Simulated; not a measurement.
# Electron–phonon scattering in LaCrGe3 (P6_3/mmc), part 2 of 4

Wanted: the electron–phonon coupling λ, α²F(ω) and the phonon-limited resistivity of LaCrGe3 (P6_3/mmc), on meshes from cheap to dear.

DFT PBEsol, scalar-relativistic, plane waves, PAW; PAW set soft_1.

So far. Step 2 (Relaxing cell and atoms): The largest force is now 7.0e-4 eV/Å and the largest stress component 0.0069 GPa. The relaxed cell has a = 6.123, c = 5.659 Å (conventional setting).

### 3. Tight relaxation

Phonons are second derivatives about the minimum, so the remaining forces must be small: the thresholds are tightened.

Input file input.yaml:

```yaml
crystal:
  lattice:
    - [6.1231552721, 0.0, 0.0]
    - [-3.0615776361, 5.302808017, 0.0]
    - [0.0, 0.0, 5.658974448]
  atoms:
    - { symbol: La, position: [0.3333333333, 0.6666666667, 0.75] }
    - { symbol: La, position: [0.6666666667, 0.3333333333, 0.25] }
    - { symbol: Cr, position: [0.0, 0.0, 0.0], spin: 1.46 }
    - { symbol: Cr, position: [0.0, 0.0, 0.5], spin: 1.46 }
    - { symbol: Ge, position: [0.1912053196, 0.3824106392, 0.25] }
    - { symbol: Ge, position: [0.8087946804, 0.1912053196, 0.75] }
    - { symbol: Ge, position: [0.6175893608, 0.8087946804, 0.25] }
    - { symbol: Ge, position: [0.8087946804, 0.6175893608, 0.75] }
    - { symbol: Ge, position: [0.1912053196, 0.8087946804, 0.25] }
    - { symbol: Ge, position: [0.3824106392, 0.1912053196, 0.75] }
kpoints:
  mp_grid: { grid: [6, 6, 6] }
hamiltonian:
  xc: pbesol
  pseudopotentials: { kind: paw, paw: { folder: soft_1 }, xc_functional: pbe }
scf:
  occupations: { method: gaussian, width: 0.15 }
output:
  forces: true
  stress: true
  eigenvalues: true
  populations: true
magnetization:
  spin_polarized: true
relax:
  adjacent_minimum: "off"
  f_tol: 0.001
  max_steps: 60
  cell: { stress_tol: 0.01 }
```

Command:

```console
$ dft run input.yaml --threads 8 --pin off --max-ram 20480MiB --backend cpu --events-out ev --progress --plain --runs-dir out
```

Numbers of over 12 decimals in the logs are rounded to 6 here.

The program printed:

```text
[the first part of the log is left out]
[...]
--- Relaxed structure (4 steps of the walk, 4 accepted, 1 SCFs on fresh bases) ---
[...]
cell:  # Å, volume = 183.7755 Å³
    - [6.126461, 2.8882848444327534e-11, 0.0]
    - [-3.063231, 5.305671, 0.0]
    - [0.0, 0.0, 5.653763]
  atoms:
    - { symbol: La, position: [0.333333, 0.666667, 0.75] }
    - { symbol: La, position: [0.666667, 0.333333, 0.25] }
    - { symbol: Cr, position: [0, 0, 0] }
    - { symbol: Cr, position: [0, 0, 0.5] }
[...]
- { symbol: Ge, position: [0.808886, 0.617771, 0.75] }
    - { symbol: Ge, position: [0.191114, 0.808886, 0.25] }
    - { symbol: Ge, position: [0.382229, 0.191114, 0.75] }
--- Löwdin populations: 10 sites ---
  site symbol       q [e]    m [muB]
     0     La     10.8488    -0.1006
     1     La     10.8488    -0.1006
     2     Cr     13.7502     1.5069
     3     Cr     13.7502     1.5069
     4     Ge     14.0806    -0.0613
     5     Ge     14.0806    -0.0613
     6     Ge     14.0806    -0.0613
     7     Ge     14.0806    -0.0613
     8     Ge     14.0806    -0.0613
     9     Ge     14.0806    -0.0613
  spilling = 0.002374 (of n_electrons = 134.000000)
```

Elapsed: 71 s, on 8 threads of Arm Neoverse V1, shared host; peak memory 1.5 GiB.

Little changed from the start: no atom moved by 0.005 Å and no cell edge by 0.1 %.

Numbers from this step:

- magnetization: 2.451 μB
- absolute magnetization: 3.485 μB
- pressure: 4.66e-4 GPa
- volume per atom: 18.38 Å³/atom

The largest force is now 9.1e-5 eV/Å and the largest stress component 1.0e-3 GPa, small enough for phonons.

### 4. Phonons by linear response: q 2×2×2, k 4×4×4

Couplings are defined for a stable lattice alone, so phonons come first.

Input file input.yaml:

```yaml
crystal:
  lattice:
    - [6.1264613153, 0.0, 0.0]
    - [-3.0632306577, 5.3056711344, 0.0]
    - [0.0, 0.0, 5.6537633816]
  atoms:
    - { symbol: La, position: [0.3333333333, 0.6666666667, 0.75] }
    - { symbol: La, position: [0.6666666667, 0.3333333333, 0.25] }
    - { symbol: Cr, position: [0.0, 0.0, 0.0], spin: 1.46 }
    - { symbol: Cr, position: [0.0, 0.0, 0.5], spin: 1.46 }
    - { symbol: Ge, position: [0.1911143319, 0.3822286638, 0.25] }
    - { symbol: Ge, position: [0.8088856681, 0.1911143319, 0.75] }
    - { symbol: Ge, position: [0.6177713362, 0.8088856681, 0.25] }
    - { symbol: Ge, position: [0.8088856681, 0.6177713362, 0.75] }
    - { symbol: Ge, position: [0.1911143319, 0.8088856681, 0.25] }
    - { symbol: Ge, position: [0.3822286638, 0.1911143319, 0.75] }
kpoints:
  mp_grid: { grid: [4, 4, 4] }
hamiltonian:
  xc: pbesol
  pseudopotentials: { kind: paw, paw: { folder: soft_1 }, xc_functional: pbe }
scf:
  occupations: { method: gaussian, width: 0.15 }
output:
  eigenvalues: true
  populations: true
magnetization:
  spin_polarized: true
phonons:
  method: dfpt
  qmesh: [2, 2, 2]
  temperatures: { t_max: 1000, t_step: 50 }
  qpath:
    path:
      - [[0.0, 0.0, 0.0], [0.5, 0.0, 0.0], [0.33333333, 0.33333333, 0.0], [0.0, 0.0, 0.0], [0.0, 0.0, 0.5], [0.5, 0.0, 0.5], [0.33333333, 0.33333333, 0.5], [0.0, 0.0, 0.5]]
      - [[0.5, 0.0, 0.5], [0.5, 0.0, 0.0]]
      - [[0.33333333, 0.33333333, 0.5], [0.33333333, 0.33333333, 0.0]]
    npoints: 10
```

The program printed:

```text
Warning: phonons: the dynamical matrix that this run interpolates holds no multipole term above the dipole-dipole one, and a site of this crystal is no centre of inversion, so its interpolated transverse optical and acoustic branches and sound speeds can stay off near Gamma, and the density of states and the thermodynamics with them. What a run solves at a wave vector of phonons.qpoints, Gamma apart, where the deck admits one, is free of this, and under fd what a larger phonons.supercell samples
[...]
Crystal: 10 atoms, lattice volume = 183.776 Å³
Basis set: ecut = 420 eV, 3577 PW (Γ), exchange–correlation on 90×90×80 points (8 copies of the dense FFT grid, shifted against one another)
Bands: 83, of which v1, the nominal top of the filled ones, is band 67 counted from 1 (66 counted from 0)
Symmetry: 24 space group operations
[...]
k-points: 12 of 64
[...]
Starting moments: Σ|m| = 2.92 μB on 2 of 10 sites
[...]
SCF 1 converged in 14 iterations: F = -44547.499646 eV  dr2 = 2.32e-9
[...]
a single point of the input's cell can leave the moments in the input for a lower state (scf.lower_state_search): this run first made a single point of its cell. This run's own SCFs start from the density of the state that the single point found, with the moments in the input. The single point stayed on the moments in the input.
[...]
Stability of the state it starts from, as read at its close in the collinear treatment: not read negative (Ritz values of 1 − χ₀K, real part plus size of imaginary part, from 0.66 to 0.77, by its mixing steps under the symmetry group of the SCF that read it); its run was given moments
[...]
SCF iter   1: F=—  HF=-44547.499628 eV  |F-HF|=—  |Δ(HF+E_count)|=         —  Δρ=2.15e-7 (↑2.12e-7 ↓2.15e-7)  dr2=3.45e-10  dr2_m=9.39e-12  M=2.672 μB ∫|m|=3.604 μB  β_m=0.65  ethr=8.13e-8  ⟨swp⟩=4.0  Hψ=14339  notcnv=0
eigensolver tolerance schedule: the retry pair's looser diagonalisation over-reported the residual by 315608.95 of it (diagonalisation noise at an unbounded share of the residual, at the tolerance the schedule requests for it); recorded, not acted on — ethr = c·dr2/N_el stays at c = 1.0e-1
[...]
SCF iter   2: F=—  HF=-44547.499646 eV  |F-HF|=—  |Δ(HF+E_count)|=   1.74e-5  Δρ=1.25e-7 (↑1.25e-7 ↓1.11e-7)  dr2=1.78e-10  dr2_m=1.92e-12  M=2.672 μB ∫|m|=3.604 μB  β_m=0.65  ethr=1.00e-12  ⟨swp⟩=4.0  Hψ=5291  notcnv=0
[...]
SCF iter   7: F=-44547.499646 eV  HF=-44547.499646 eV  |F-HF|=1.46e-11  |Δ(HF+E_count)|=    0.00e0  Δρ=1.08e-8 (↑1.08e-8 ↓6.39e-9)  dr2=3.87e-13  dr2_m=1.19e-14  M=2.672 μB ∫|m|=3.604 μB  ethr=1.00e-12  ⟨swp⟩=4.8  Hψ=9162  notcnv=0
SCF 2 converged in 7 iterations: F = -44547.499646 eV  dr2 = 3.87e-13
[...]
SCF iter   3: F=-44547.499646 eV  HF=-44547.499646 eV  |F-HF|=7.28e-12  |Δ(HF+E_count)|=  7.28e-12  Δρ=3.04e-8 (↑3.04e-8 ↓2.48e-8)  dr2=5.40e-12  dr2_m=8.03e-14  M=2.672 μB ∫|m|=3.604 μB  ethr=1.00e-12  ⟨swp⟩=4.2  Hψ=6641  notcnv=0
SCF 3 converged in 3 iterations: F = -44547.499646 eV  dr2 = 5.40e-12
phonons: the bands overlap, so this run is a metal and interpolates without the dipole-dipole term. If the crystal is really an insulator or semiconductor, its LO-TO splitting is missing
NSCF: frozen V_eff on 12 k-points
[...]
DFPT response loops at q = (0, 0, 0) (fractional): preconditioner auto → Kerker (q_TF=auto, 2.588 Å⁻¹) (partly filled bands, converged f_vac=0.000); β = 1.00, the filter's whole step (`scf.mixing.beta` (0.30) is not read by the response loops under this deck's `scf.mixing.preconditioner`; to damp them name `kerker` or `kerker_dos`, under which they read `scf.mixing.beta`, and type it under 1.00, their step now; both keys bind the ground state too); Broyden in place of MSR1
[...]
SCF converged after 7 iterations
Magnetization: 2.6721 μB (68.3361 up, 65.6639 down)
Absolute magnetization: 3.5991 μB (∫|ρ↑−ρ↓|, with the PAW one-centre terms)
[...]
Per-site moments (μB) at R_I (Å): [(-0.036016, 1.268106), (-0.036016, 1.268106), (1.393162, 1.019678), (1.393162, 1.019678), (-0.024939, 1.019678), (-0.024939, 1.019678), (-0.024939, 1.019678), (-0.024939, 1.019678), (-0.024939, 1.019678), (-0.024939, 1.019678)]
Free energy (F): -44547.499646 eV
[...]
Internal energy: -44547.460317 eV  (E = F + TS)
E sigma→0 (E₀):  -44547.479981 eV
Entropy (-TS):   -0.039328 eV (-3.933 meV/atom)
Fermi energy:    13.909802 eV
[...]
--- Band table (eV; the first three rows and the last of 24) ---
  k-point 0 ↑: bands = [... 63 lower, 12.1133, 12.9037, 12.9037, 13.4245, 13.4245, 14.2209, 14.2209, 14.3833, ... 12 higher]
  k-point 1 ↑: bands = [... 63 lower, 12.4026, 13.1611, 13.2254, 13.2254, 13.5378, 13.5378, 14.3785, 14.5146, ... 12 higher]
  k-point 2 ↑: bands = [... 63 lower, 12.2697, 13.4487, 13.4487, 13.5535, 13.5535, 13.5535, 13.5535, 15.3715, ... 12 higher]
  k-point 11 ↓: bands = [... 63 lower, 12.5735, 13.1834, 13.1834, 14.1504, 14.1504, 14.7871, 14.7871, 15.0144, ... 12 higher]
--- Phonons (Γ-DFPT): 7 representative perturbations + reference (Σ response iterations 26) ---
  ASR residual: 1.746e-4 → 0.000e0 eV/Å²; symmetrization residual: 4.452e-6 eV/Å²
  ASR residual per site (eV/Å²): 7.48e-5 7.48e-5 1.75e-4 1.75e-4 2.78e-5 2.78e-5 2.78e-5 2.78e-5 2.78e-5 2.78e-5
  Γ frequencies (cm⁻¹): 0.00 0.00 0.00 74.14 74.14 81.35 118.04 118.04 134.71 139.93 139.93 140.77 148.74 148.74 153.49 170.22 173.91 173.91 205.38 205.80 205.80 222.95 222.95 236.03 236.03 238.86 247.42 266.09 266.09 310.20
--- Phonons (arbitrary-q DFPT): 4 irreducible q on the 2×2×2 mesh ---
  q = [0.0000, 0.0000, 0.0000] (star 1, of the zone-centre solve; hermiticity 7.39e-7, symmetrization 1.82e-8): -0.00 0.00 0.00 74.14 74.14 81.35 118.04 118.04 134.71 139.93 139.93 140.77 148.74 148.74 153.49 170.22 173.91 173.91 205.38 205.80 205.80 222.95 222.95 236.03 236.03 238.86 247.42 266.09 266.09 310.20
  q = [0.0000, 0.0000, -0.5000] (star 1, 7 solved perturbations in 133 linear systems a pass and spin channel, the states on 24 of 64 k-point pairs; hermiticity 4.18e-7, symmetrization 3.84e-9): 68.12 68.12 68.12 68.12 105.42 105.42 115.48 115.48 115.48 115.48 128.85 128.85 146.98 146.98 169.22 169.22 169.22 169.22 212.69 212.69 212.69 212.69 223.81 223.81 254.81 254.81 254.81 254.81 297.43 297.43
[...]
sum rule: each row above includes the acoustic sum rule's correction from the zone centre's row sums; it moved no ω² by more than (0.96 cm⁻¹)²
  mesh force constants: q→R imaginary residual 1.87e-17; ASR residual 1.746e-4 → 0.000e0 eV/Å²; symmetrization residual 7.105e-15 eV/Å²
  interpolated dispersion: 93 rows × 30 modes
  density of states and harmonic sums: on the 12×12×12 q-mesh, interpolated from the force constants of a 2×2×2 supercell (no non-analytic term)
  largest difference from the sums on the solved wave vectors: F 8.69e-2 eV, S 1.19e-4 and C_V 3.22e-5 eV/K
  zero-point energy: 0.314770 eV/cell   skipped modes (ω ≤ 0): 3   left out of the sums: 5.79e-5 of the cell's modes: C_V's classical limit lies that fraction below 3 k_B per atom; for a crystal, a wire or a layer, F and S can be off by more, and a phonons.interpolated_qmesh denser along its periods is the remedy for the sampling
--- Löwdin populations: 10 sites ---
  site symbol       q [e]    m [muB]
     0     La     10.8511    -0.0770
     1     La     10.8511    -0.0770
     2     Cr     13.7456     1.5821
     3     Cr     13.7456     1.5821
     4     Ge     14.0814    -0.0581
     5     Ge     14.0814    -0.0581
     6     Ge     14.0814    -0.0581
     7     Ge     14.0814    -0.0581
     8     Ge     14.0814    -0.0581
     9     Ge     14.0814    -0.0581
  spilling = 0.002372 (of n_electrons = 134.000000)
```

The job ended after 17 min (8 threads; peak memory 3.8 GiB).

Numbers from this step:

| Item | Value |
| --- | --- |
| magnetization | 2.672 μB |
| absolute magnetization | 3.599 μB |
| zero point energy | 0.3148 eV/cell |
| share of imaginary modes in the plain interpolation between solved wavevectors | 0 |
| highest frequency, solved or plainly interpolated | 310.5 cm⁻¹ |
| Debye temperature (second moment) | 337 K |

Solved on the 2×2×2 mesh alone; all other wavevectors are interpolated. Phonon branches along the path, in cm⁻¹:

| point | branch 1 | branch 2 | branch 3 | branch 4 | branch 27 | branch 28 | branch 29 | branch 30 |
| --- | --- | --- | --- | --- | --- | --- | --- | --- |
| Γ | 0 | 0 | 0 | 74 | 247 | 266 | 266 | 310 |
| M | 51 | 77 | 78 | 81 | 243 | 272 | 294 | 307 |
| K | 63 | 63 | 88 | 102 | 238 | 287 | 287 | 306 |
| Γ | 0 | 0 | 0 | 74 | 247 | 266 | 266 | 310 |
| A | 68 | 68 | 68 | 68 | 255 | 255 | 297 | 297 |
| L | 74 | 74 | 104 | 104 | 276 | 276 | 289 | 289 |
| H | 96 | 96 | 100 | 100 | 276 | 276 | 288 | 288 |
| A | 68 | 68 | 68 | 68 | 255 | 255 | 297 | 297 |
| jump to L | 74 | 74 | 104 | 104 | 276 | 276 | 289 | 289 |
| M | 51 | 77 | 78 | 81 | 243 | 272 | 294 | 307 |
| jump to H | 96 | 96 | 100 | 100 | 276 | 276 | 288 | 288 |
| K | 63 | 63 | 88 | 102 | 238 | 287 | 287 | 306 |

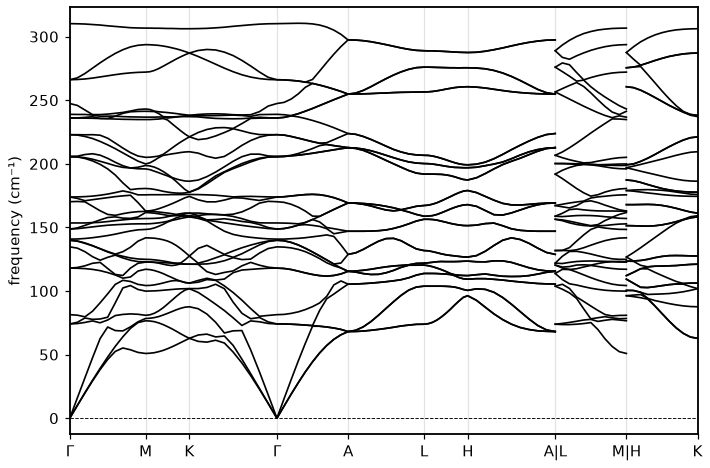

Phonon branches along the path.

Among the solved wavevectors the lowest mode, translations apart, is 50.9 cm⁻¹, so these are real on this k mesh.

(Part 2 of 4 ends here.)

[Logs are printed without paths, hosts, clocks, repeated set-up lines and the standing remarks that a program may print on its own settings, such as how far it seeks lower states.]

[Hosts, paths, dates, database ids (printed as entryN), source tags and the programs' standing remarks are cut or masked in the printed files.]
